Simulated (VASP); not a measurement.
# Band structure of TiTe₂

TiTe₂ in the trigonal space group P3̄m1, a = 3.794 Å and c = 6.640 Å. The plot shows bands taken from a PBE calculation by VASP (7 × 7 × 4 k-points). Zero is the Fermi level.

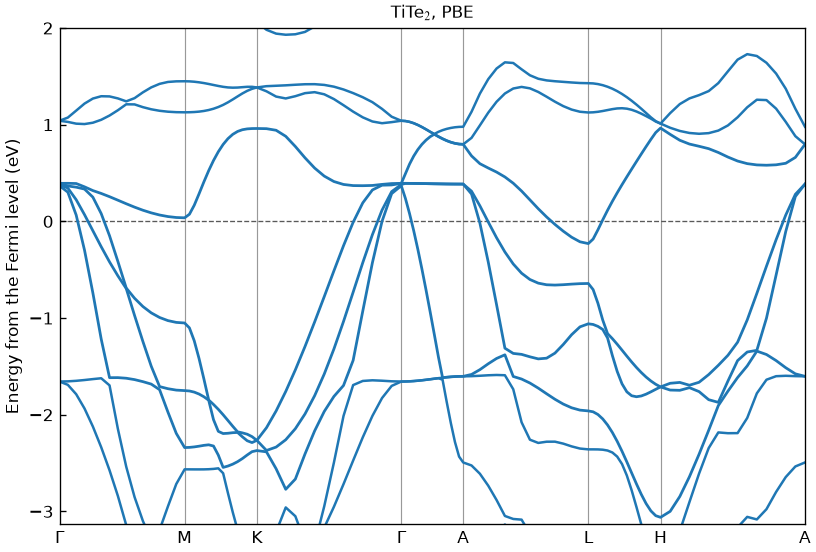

Four bands cross the Fermi level on these lines, so there is no gap. The lowest of them runs from −3.06 eV at H to 0.37 eV at Γ. Another, higher up, runs from −2.37 eV between K and Γ (about 7 % of the way from K) to 0.39 eV between Γ and A (about 7 % of the way from Γ). The run leaves out spin–orbit coupling, which for Te splits and shifts bands noticeably.

Measured cost: 35 s on 2 MPI ranks of Intel Xeon 6975P-C (Granite Rapids), shared host (VASP, SCF and bands, PBE, TiTe2, 3 atoms, k-mesh 7×7×4, cutoff 400 eV).
